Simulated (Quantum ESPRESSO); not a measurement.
# Atoms in Cr₄GaCuS₈

Cr₄GaCuS₈ in the cubic space group F4̄3m, with a = 9.856 Å. The picture shows the structure after relaxing cell and atoms with vdW-DF in Quantum ESPRESSO.

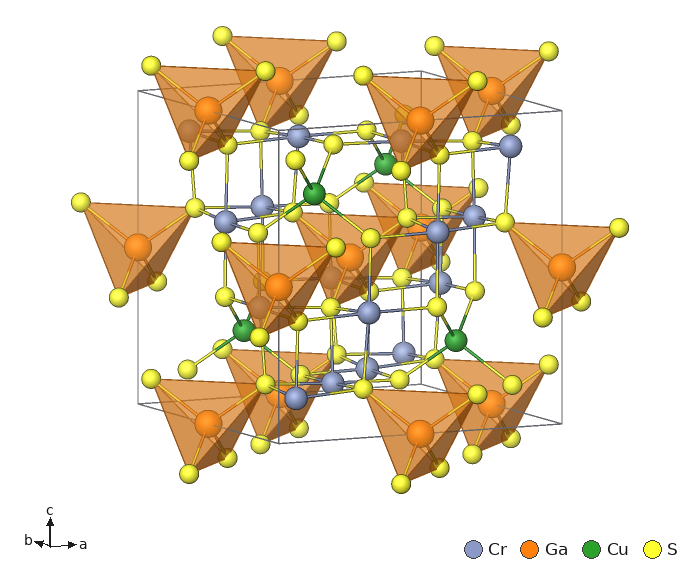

The Ga atoms sit inside the shaded polyhedra. Thin lines mark the conventional cell. Atoms beyond the cell are drawn where they complete the neighbours of those inside.

Each Cr has six S neighbours, 2.35–2.41 Å away, at the corners of an octahedron. Around each Ga lie four S, at the corners of a regular tetrahedron, 2.30 Å away. Around each Cu lie four S, at the corners of a regular tetrahedron, 2.27 Å away. The CrS₆ octahedra share edges with one another. No two GaS₄ tetrahedra have an atom in common. Taken together, the bonds run through the whole crystal in three dimensions.

With 4 formula units in a cell of 957.5 Å³ the density is 4.15 g/cm³.

Cost of the run (Quantum ESPRESSO's pw.x, cell relaxation, vdW-DF-cx, spin-polarised, Cr4GaCuS8, 14 atoms, k-mesh 4×4×4, cutoff 612.3 eV): 26 min of wall time on 4 MPI ranks of Arm Neoverse V1, shared host.

[This study's Quantum ESPRESSO runs used version 7.5.]
